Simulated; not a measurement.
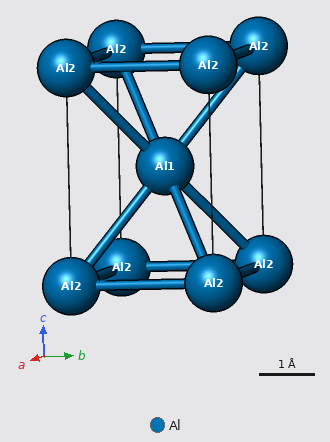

*The input geometry (ball-and-stick view of the reduced cell, seen slightly off an axis; atoms are numbered from 1 in the order of the input).*

Al: single-point calculation

- system: Al (2 atoms in the cell)
- method: DFT PBE, scalar-relativistic, plane waves, PAW, no spin polarisation

The structure derives from a Materials Project entry. It belongs to a series of runs on one base structure; here: band edges of the strained film's bulk. Figures and captions count atoms from 1; the log counts them from 0 in places.

**The input**
```yaml
crystal:
  lattice:
    - [3.8482913327, 3.8557e-06, -0.0039093578]
    - [5.4528e-06, 5.4422980148, 0.0107352832]
    - [-1.9256838493, 1.3635619881, 1.5103302089]
  atoms:
    - { symbol: Al, position: [0.0, 0.5, 0.0] }
    - { symbol: Al, position: [0.0, 0.0, 0.0] }
basis:
  ecutwfc: 420
kpoints:
  mp_grid: { grid: [9, 7, 22] }
hamiltonian:
  xc: pbe
scf:
  occupations: { method: gaussian, width: 0.1 }
output:
  forces: true
  stress: true
  eigenvalues: true
```

Machine: 4 threads of Arm Neoverse V1, 24 GiB of memory available, shared host.

Launched with:
```bash
dft run input.yaml --threads 4 --pin off --max-ram 8192MiB --backend cpu --events-out ev --progress --plain --runs-dir out
```

**The program's output**
```
Engine: dft, aarch64-unknown-linux-gnu
Pseudopotentials: kind: paw
Pseudopotential: Al, paw, valence charge 3, recommended cutoff 420 eV (normal), Al.paw
Functional definition: PBE
  parameter kappa = 0.804
  parameter beta = 0.06672455060314922
  exchange = pbe_x(kappa = kappa, mu = beta*pi^2/3)
  correlation = pbe_c(beta = beta)
Crystal: 2 atoms, lattice volume = 31.534 Å³
Basis set: ecut = 420 eV, 615 PW (Γ), exchange–correlation on 54×80×40 points (8 copies of the dense FFT grid, shifted against one another)
Bands: 7, of which v1, the nominal top of the filled ones, is band 3 counted from 1 (2 counted from 0)
Symmetry: 4 space group operations
Space group: P-1 (ITA 2), of the structure as read, at distance tolerance 3.2e-5 Å
k-points: 694 of 1386
Non-local potential: Al, projectors of the file, l = 0: 2, l = 1: 2, l = 2: 1
PAW form: soft (Blöchl's): semilocal exchange-correlation on the pseudo side does not see the compensation charge
PAW one-centre angular grid: Al, 110 points (default); XC on 64 Gauss nodes
Initial density: superposition of atomic densities (neutral atoms: chi_scale 0, normalization atom), corrected by the library's trained network
Initial wavefunctions: pseudopotential atomic-orbital guess
Functional: x = pbe(κ = 0.804, μ = 0.2195149727645171), c = pbe(β = 0.06672455060314922)
SCF iter   1: F=—  HF=-1074.949978 eV  |F-HF|=—  |Δ(HF+E_count)|=         —  Δρ=8.21e-4  dr2=1.72e-4  ethr=1.77e-3  ⟨swp⟩=5.0  Hψ=38547  notcnv=0
preconditioner: auto → none  [metal: Δε(μ)=0.027 eV  Ē_g=9.256 eV  σ=0.100 eV  W_gap=0.15  n_scr=2 (ndim 8)  ℏωp=16.2 eV  f_vac=0.000  D(μ)=0.63/eV (n_scr^D=2)  sad-step TF]
SCF iter   2: F=—  HF=-1074.950048 eV  |F-HF|=—  |Δ(HF+E_count)|=   6.98e-5  Δρ=4.97e-4  dr2=6.71e-5  ethr=2.86e-6  ⟨swp⟩=1.7  Hψ=11069  notcnv=0
SCF iter   3: F=—  HF=-1074.950055 eV  |F-HF|=—  |Δ(HF+E_count)|=   7.30e-6  Δρ=3.01e-5  dr2=1.68e-7  ethr=1.12e-6  ⟨swp⟩=1.9  Hψ=6343  notcnv=0
iter 4 did not close the SCF: its close was put off for the readings that it lacked (scf_convergence_deferred on its scf_iter line)
SCF iter   4: F=-1074.950056 eV  HF=-1074.950056 eV  |F-HF|=8.24e-9  |Δ(HF+E_count)|=   1.70e-7  Δρ=6.39e-6  dr2=7.22e-9  ethr=2.81e-9  ⟨swp⟩=1.5  Hψ=5379  notcnv=0
iter 5 did not close the SCF: its close was put off for the readings that it lacked (scf_convergence_deferred on its scf_iter line)
SCF iter   5: F=-1074.950056 eV  HF=-1074.950056 eV  |F-HF|=3.87e-12  |Δ(HF+E_count)|=   8.63e-9  Δρ=3.42e-7  dr2=2.80e-11  ethr=1.20e-10  ⟨swp⟩=2.0  Hψ=6747  notcnv=0
SCF iter   6: F=-1074.950056 eV  HF=-1074.950056 eV  |F-HF|=4.55e-13  |Δ(HF+E_count)|=  2.73e-12  Δρ=3.18e-8  dr2=3.08e-13  ethr=1.00e-12  ⟨swp⟩=1.4  Hψ=13378  notcnv=0
SCF 1 converged in 6 iterations: F = -1074.950056 eV  dr2 = 3.08e-13
  greatest PAW one-centre occupation: 0.450 electrons in one spin orbital (limit 2), on the Al atom at site 1 (counted from 0), in its partial waves of l = 0
```

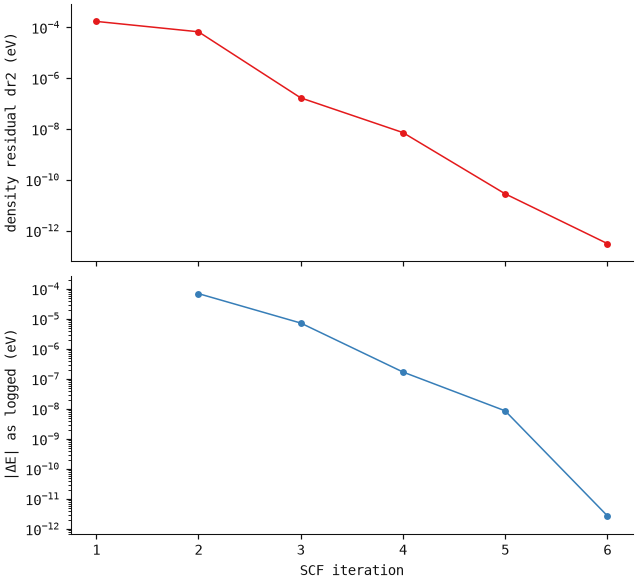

*Convergence of the self-consistent field: density residual dr2 and size of the energy change against the SCF iteration.*

The residual falls at every step.

```
SCF converged after 6 iterations
Free energy (F): -1074.950056 eV
Harris-Foulkes:  -1074.950056 eV  (|F-HF|=4.55e-13)
Internal energy: -1074.946890 eV  (E = F + TS)
E sigma→0 (E₀):  -1074.948473 eV
Entropy (-TS):   -0.003165 eV (-1.583 meV/atom)
Fermi energy:    8.401086 eV
--- Per-component energies (eV) ---
  E_band       = 23.192484
  E_kinetic    = 47.035398
  E_local      = 20.929005  (includes V_loc(G=0)·N_el)
  E_nonlocal   = 20.934793
  E_hartree    = 0.263037
  E_xc         = -80.097856
  E_vxc        = -58.735562  (∫ρ·V_xc dr)
  E_paw        = -934.879771  (= ΣΔE_a)
  E_vpaw       = -7.497220  (= ΣTr[D̂ρ^β])
  E_aug_tail   = -0.000004  (compensation charges beyond the density's cutoff)
  E_ewald      = -149.131493
  E_smearing   = -0.003165  (= −TS)
  E_closure    = 0.000000  (closes the sum)
  Σ components = -1074.950056   (vs F -1074.950056, Δ=0.00e0)
--- Forces (eV/Å), atoms counted from 1 ---
  atom   1  Al     0.00000000     0.00000000     0.00000000
  atom   2  Al     0.00000000     0.00000000    -0.00000000
  max |Σ_I F_I| component: 1.14e-31 eV/Å
--- Stress (GPa, compression-positive) ---
        6.736843      -0.089568      -0.032326
       -0.089568       7.686565      -0.040944
       -0.032326      -0.040944       0.030450
  P = ⅓ Tr σ = 4.8180 GPa (48.180 kbar)
--- Band table (eV; the first three rows and the last of 694) ---
  k-point 0: bands = ["-3.0239", "5.1903", "6.5524", "13.8946", "14.4319", "14.7769", "18.2322"]
  k-point 1: bands = ["-2.8892", "4.4211", "7.5671", "12.9116", "14.4186", "15.6616", "18.0013"]
  k-point 2: bands = ["-2.4860", "3.4512", "9.2706", "11.9454", "13.7421", "15.8052", "17.3606"]
  k-point 693: bands = ["1.9195", "2.5782", "5.3125", "6.3953", "16.3234", "18.1374", "18.6064"]
```

**Key numbers**

| quantity | value |
| --- | --- |
| outcome | converged |
| space group (tolerance 0.01 Å) | C2/m (12) |
| electrons treated | 6 |
| free energy | −1074.9501 eV |
| Fermi energy | 8.401 eV |
| gap on the k-point mesh | none (metallic) |
| pressure | 4.82 GPa |
| largest force (length of the vector) | under 0.001 eV/Å |
| wall time | 2.8 s (CPU time 10 s) |
| peak memory | 0.46 GiB |
